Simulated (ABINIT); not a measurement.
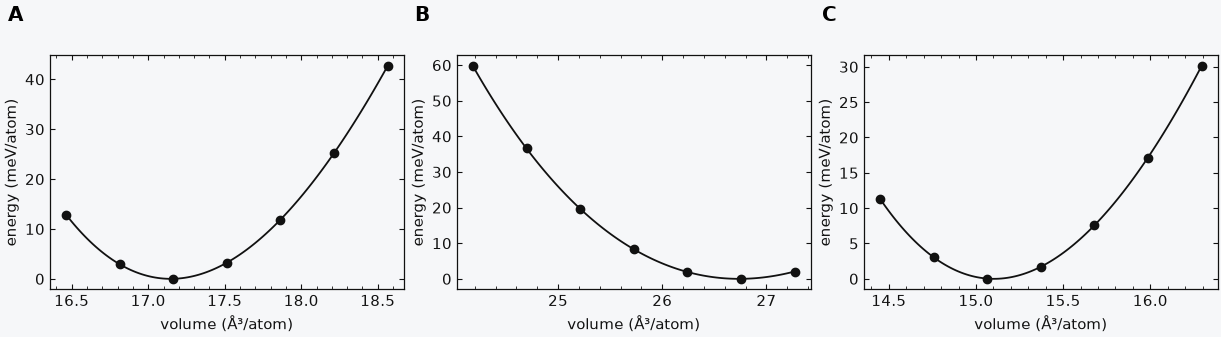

Each panel shows the energy against volume for one of these solids: Al₃Pd, Pm-3m (No. 221); InPd, Pm-3m (No. 221); SnSe₂, P-3m1 (No. 164).

Computed with ABINIT 10.8.3: plane-wave DFT, no spin polarisation; energies at scaled volumes of the given cell, shape and fractions fixed, counted from the fit's minimum, third-order Birch-Murnaghan fit. Level: PBEsol.

Q: Match the panels to the solids.

A: A is InPd (energy from 0.01 meV/atom to 42.65 meV/atom, V0 17.15 Å³/atom, B0 138 GPa); B is SnSe₂ (energy from 0.00 meV/atom to 59.73 meV/atom, V0 26.74 Å³/atom, B0 64.7 GPa); C is Al₃Pd (energy from 0.04 meV/atom to 30.09 meV/atom, V0 15.1 Å³/atom, B0 118 GPa).

For Al₃Pd, limits of the calculation: pressures at fixed basis lie under the slope of the energies.

For InPd, limits of the calculation: pressures at fixed basis lie under the slope of the energies.

For SnSe₂, limits of the calculation: pressures at fixed basis lie under the slope of the energies; shape and atomic fractions are frozen while scaling, which makes layered, chain and framework solids too stiff.

Run times: 3 timed runs behind this (PBEsol equation of state; inputs of 2 to 4 atoms) needed 3.2 to 14 min of wall time each, on 1 to 4 threads or MPI ranks of various AMD EPYC and Intel Xeon processors. Launch command of the longest: `mpirun --bind-to none -np 4 abinit run.abi > log 2>&1`. The hosts were shared with other jobs, which can slow a run.
